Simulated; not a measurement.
**Single-point calculation, with input and output: Mo₂N**

- system: Mo₂N (P1, 6 atoms in the cell)
- method: DFT PBEsol, scalar-relativistic, plane waves, PAW, no spin polarisation

The structure derives from a Materials Project entry. It belongs to a series of runs on one base structure; here: all N atoms moved 0.3 A in one direction. Figures and captions count atoms from 1; the log counts them from 0 in places.

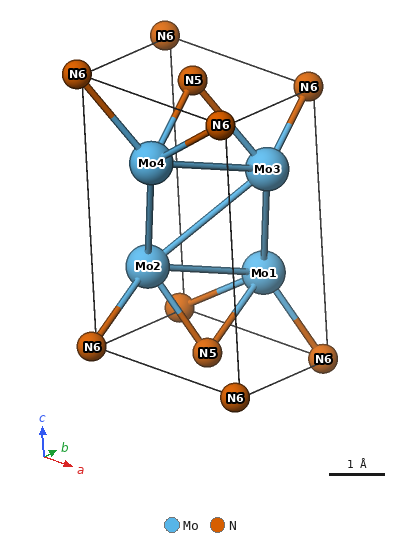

Figure 1. The input geometry (ball-and-stick view of the cell of the calculation, seen slightly off an axis; atoms are numbered from 1 in the order of the input). An atom can appear more than once, as a periodic image.

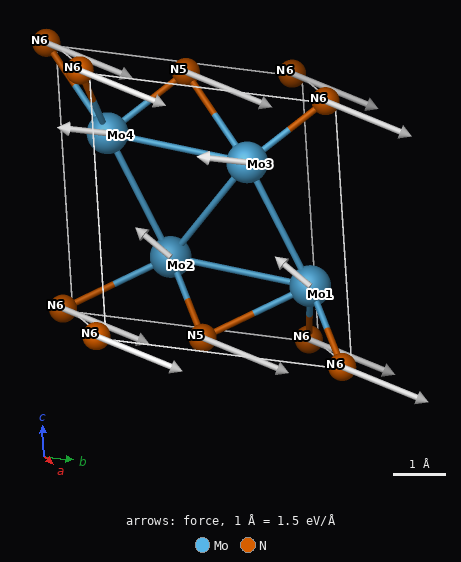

Figure 2. Forces on the atoms as white arrows (ball-and-stick view of the cell of the calculation, seen slightly off an axis; atoms are numbered from 1 in the order of the input). The largest act on N5, N6 (2.73 eV/Å); Mo3, Mo4 (1.53 eV/Å); Mo1, Mo2 (1.37 eV/Å). The geometry is not a stationary point of this energy.

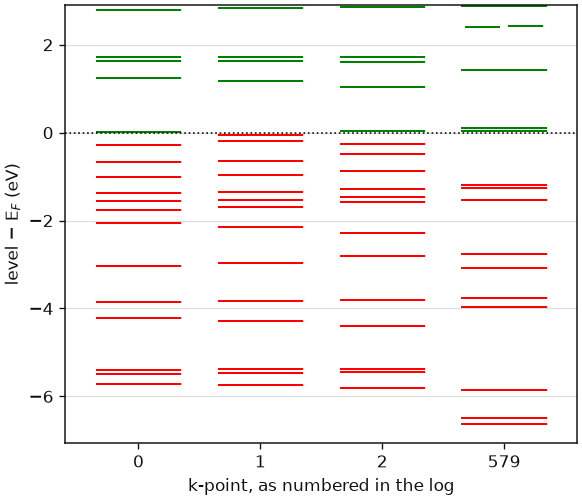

Figure 3. Kohn–Sham levels near the Fermi level (dotted) at the few k-points that the log prints; levels within 0.02 eV of each other stand side by side. The system is metallic on the full mesh.

The input that produced these results follows, with the program's output.

**The input**
```yaml
crystal:
  lattice:
    - [-2.8741082791, 0.0, 0.0]
    - [0.0, 4.9781015658, 0.0]
    - [1.4370541395, -0.8296835943, -4.9251273229]
  atoms:
    - { symbol: Mo, position: [0.6404480674, 0.8972561301, 0.2670025819] }
    - { symbol: Mo, position: [0.1404480674, 0.3972561301, 0.2670025819] }
    - { symbol: Mo, position: [0.8702153838, 0.6405119023, 0.7265372147] }
    - { symbol: Mo, position: [0.3702153838, 0.1405119023, 0.7265372147] }
    - { symbol: "N", position: [0.4893365487, 0.4622319676, 0.0064602035] }
    - { symbol: "N", position: [-0.0106634513, -0.0377680324, 0.0064602035] }
basis:
  ecutwfc: 420
kpoints:
  mp_grid: { grid: [12, 8, 12] }
hamiltonian:
  xc: pbesol
scf:
  occupations: { method: gaussian, width: 0.15 }
output:
  forces: true
  stress: true
  eigenvalues: true
```

Command:
```bash
dft run input.yaml --threads 2 --pin off --max-ram 5120MiB --backend cpu --events-out ev --progress --plain --runs-dir out
```

**What the program printed**
```
Engine: dft, aarch64-unknown-linux-gnu
Pseudopotentials: kind: paw
Pseudopotential: Mo, paw, valence charge 14, recommended cutoff 420 eV (normal), Mo.paw
Pseudopotential: N, paw, valence charge 5, recommended cutoff 420 eV (normal), N.paw
Functional definition: PBEsol
  exchange = pbesol_x
  correlation = pbesol_c
Crystal: 6 atoms, lattice volume = 70.467 Å³
Basis set: ecut = 420 eV, 1361 PW (Γ), exchange–correlation on 40×72×72 points (8 copies of the dense FFT grid, shifted against one another)
Bands: 40, of which v1, the nominal top of the filled ones, is band 33 counted from 1 (32 counted from 0)
Symmetry: 2 space group operations
Space group: P1 (ITA 1), of the structure as read, at distance tolerance 4.1e-5 Å
k-points: 580 of 1152 (time reversal used)
Non-local potential: Mo, projectors of the file, l = 0: 3, l = 1: 2, l = 2: 2, l = 3: 1
Non-local potential: N, projectors of the file, l = 0: 2, l = 1: 2, l = 2: 1
PAW form: soft (Blöchl's): semilocal exchange-correlation on the pseudo side does not see the compensation charge
PAW frozen core: Mo, regenerated for the run's functional, and the local potential with it (the file was generated under x = pbe(κ = 0.804, μ = 0.2195149727645171), c = pbe(β = 0.06672455060314922))
PAW frozen core: N, regenerated for the run's functional, and the local potential with it (the file was generated under x = pbe(κ = 0.804, μ = 0.2195149727645171), c = pbe(β = 0.06672455060314922))
PAW one-centre angular grid: Mo, 590 points (default); XC on 64 Gauss nodes
PAW one-centre angular grid: N, 110 points (default); XC on 64 Gauss nodes
Initial density: superposition of atomic densities (neutral atoms: chi_scale 0, normalization atom), corrected by the library's trained network
Initial wavefunctions: pseudopotential atomic-orbital guess
Functional: x = pbesol(κ = 0.804, μ = 0.12345679012345678), c = pbesol(β = 0.046)
SCF iter   1: F=—  HF=-20348.377770 eV  |F-HF|=—  |Δ(HF+E_count)|=         —  Δρ=2.07e-2  dr2=2.57e-1  ethr=1.77e-3  ⟨swp⟩=5.0  Hψ=84524  notcnv=0
preconditioner: auto → Kerker (q_TF=auto, 2.699 Å⁻¹)  [metal: Δε(μ)=0.001 eV  Ē_g=7.165 eV  σ=0.150 eV  W_gap=0.01  n_scr=28 (ndim 8)  ℏωp=25.8 eV  f_vac=0.000  D(μ)=3.14/eV (n_scr^D=28)]
SCF iter   2: F=—  HF=-20348.332829 eV  |F-HF|=—  |Δ(HF+E_count)|=   4.49e-2  Δρ=8.52e-3  dr2=3.93e-2  ethr=3.90e-4  ⟨swp⟩=1.0  Hψ=27841  notcnv=0  defer=9
SCF iter   3: F=—  HF=-20348.325152 eV  |F-HF|=—  |Δ(HF+E_count)|=   7.68e-3  Δρ=1.92e-3  dr2=1.78e-3  ethr=5.95e-5  ⟨swp⟩=2.0  Hψ=30498  notcnv=0  defer=10
SCF iter   4: F=—  HF=-20348.324765 eV  |F-HF|=—  |Δ(HF+E_count)|=   3.87e-4  Δρ=2.76e-4  dr2=3.85e-5  ethr=2.70e-6  ⟨swp⟩=2.0  Hψ=30375  notcnv=0  defer=10
SCF iter   5: F=—  HF=-20348.324749 eV  |F-HF|=—  |Δ(HF+E_count)|=   1.64e-5  Δρ=5.30e-5  dr2=2.68e-6  ethr=5.84e-8  ⟨swp⟩=2.0  Hψ=32286  notcnv=0  defer=41
SCF iter   6: F=-20348.324748 eV  HF=-20348.324748 eV  |F-HF|=5.70e-8  |Δ(HF+E_count)|=   3.87e-7  Δρ=8.35e-6  dr2=8.67e-8  ethr=1.52e-10  ⟨swp⟩=7.6  Hψ=104752  notcnv=0
SCF 1 converged in 6 iterations: F = -20348.324748 eV  dr2 = 8.67e-8
  greatest PAW one-centre occupation: 0.999 electrons in one spin orbital (limit 2), on the Mo atom at site 1 (counted from 0), in its partial waves of l = 0
SCF converged after 6 iterations
Free energy (F): -20348.324748 eV
Harris-Foulkes:  -20348.324748 eV  (|F-HF|=5.70e-8)
Internal energy: -20348.288505 eV  (E = F + TS)
E sigma→0 (E₀):  -20348.306627 eV
Entropy (-TS):   -0.036244 eV (-6.041 meV/atom)
Fermi energy:    21.099763 eV
--- Per-component energies (eV) ---
  E_band       = -129.444117
  E_kinetic    = 2037.160141
  E_local      = -3330.907816  (includes V_loc(G=0)·N_el)
  E_nonlocal   = 670.390904
  E_hartree    = 1091.950371
  E_xc         = -852.264510
  E_vxc        = -1070.808421  (∫ρ·V_xc dr)
  E_paw        = -12820.594458  (= ΣΔE_a)
  E_vpaw       = -619.181074  (= ΣTr[D̂ρ^β])
  E_aug_tail   = 0.000311  (compensation charges beyond the density's cutoff)
  E_ewald      = -7144.916843
  E_core_change = 0.893395  (= ΣΔE_core)
  E_smearing   = -0.036244  (= −TS)
  E_closure    = -0.000000  (closes the sum)
  Σ components = -20348.324748   (vs F -20348.324748, Δ=0.00e0)
--- Forces (eV/Å), atoms counted from 1 ---
  atom   1  Mo     0.61365380    -1.04608015    -0.64113627
  atom   2  Mo     0.61365380    -1.04608015    -0.64113627
  atom   3  Mo     0.05794626    -1.52660313     0.02954207
  atom   4  Mo     0.05794626    -1.52660313     0.02954207
  atom   5  N     -0.67160636     2.57271670     0.61161209
  atom   6  N     -0.67160636     2.57271670     0.61161209
  max |Σ_I F_I| component: 6.69e-5 eV/Å
--- Stress (GPa, compression-positive) ---
        7.664423      -1.013049      -2.969613
       -1.013049       3.849461      -2.804505
       -2.969613      -2.804504      11.221720
  P = ⅓ Tr σ = 7.5785 GPa (75.785 kbar)
--- Band table (eV; the first three rows and the last of 580) ---
  k-point 0: bands = ["-40.2089", "-40.0462", "-40.0094", "-39.9837", "-14.9440", "-14.7821", "-14.7007", "-14.2506", "-14.1716", "-14.0801", "-13.9447", "-13.9053", "-13.8735", "-13.8056", "-13.7176", "-13.7066", "4.2386", "5.1297", "13.1727", "13.1954", "13.5696", "15.3871", "15.6140", "15.7086", "16.8743", "17.2548", "18.0760", "19.0556", "19.3346", "19.5532", "19.7174", "20.0977", "20.4244", "20.8270", "21.1243", "22.3500", "22.7210", "22.8156", "23.8887", "24.0674"]
  k-point 1: bands = ["-40.2069", "-40.0483", "-40.0108", "-39.9822", "-14.9276", "-14.7969", "-14.7037", "-14.2557", "-14.1476", "-14.0848", "-13.9391", "-13.9153", "-13.8747", "-13.8109", "-13.7187", "-13.7079", "4.2537", "5.1221", "13.1240", "13.1735", "13.6029", "15.3594", "15.6274", "15.7140", "16.8250", "17.2647", "18.1410", "18.9535", "19.4118", "19.5739", "19.7497", "20.1385", "20.4647", "20.9054", "21.0397", "22.2680", "22.7411", "22.8296", "23.9371", "24.0605"]
  k-point 2: bands = ["-40.2009", "-40.0545", "-40.0141", "-39.9789", "-14.8793", "-14.8307", "-14.7171", "-14.2540", "-14.1092", "-14.0859", "-13.9559", "-13.9255", "-13.8749", "-13.8186", "-13.7217", "-13.7115", "4.2952", "5.1016", "13.0009", "13.1131", "13.6923", "15.2872", "15.6637", "15.7292", "16.6998", "17.2862", "18.2922", "18.8072", "19.5158", "19.6273", "19.8121", "20.2234", "20.6154", "20.8396", "21.1438", "22.1303", "22.7098", "22.8316", "23.9645", "24.1453"]
  k-point 579: bands = ["-40.0212", "-40.0088", "-39.9822", "-39.9694", "-14.9782", "-14.8419", "-14.7744", "-14.6994", "-14.2791", "-14.2477", "-14.1601", "-14.1155", "-14.0370", "-13.9381", "-13.9362", "-13.8725", "5.0183", "5.1202", "12.6528", "13.2794", "13.8465", "14.4639", "14.6029", "15.2490", "17.1278", "17.3323", "18.0188", "18.3353", "19.5754", "19.8465", "19.9039", "21.1279", "21.2074", "22.5223", "23.5078", "23.5169", "23.9850", "24.1766", "24.1887", "24.4182"]
```

**Results in brief**

```json
{"quantity": "outcome", "value": "converged"}
{"quantity": "space group (tolerance 0.01 Å)", "value": "P1 (1)"}
{"quantity": "electrons treated", "value": "66"}
{"quantity": "free energy", "value": "−20348.3247 eV"}
{"quantity": "Fermi energy", "value": "21.100 eV"}
{"quantity": "gap on the k-point mesh", "value": "none (metallic)"}
{"quantity": "pressure", "value": "7.58 GPa"}
{"quantity": "largest force (length of the vector)", "value": "2.728 eV/Å"}
{"quantity": "hardware", "value": "2 threads of Arm Neoverse V2, 24 GiB of memory available, shared host"}
{"quantity": "wall time", "value": "56 s (CPU time 1.9 min)"}
{"quantity": "peak memory", "value": "1.2 GiB"}
```
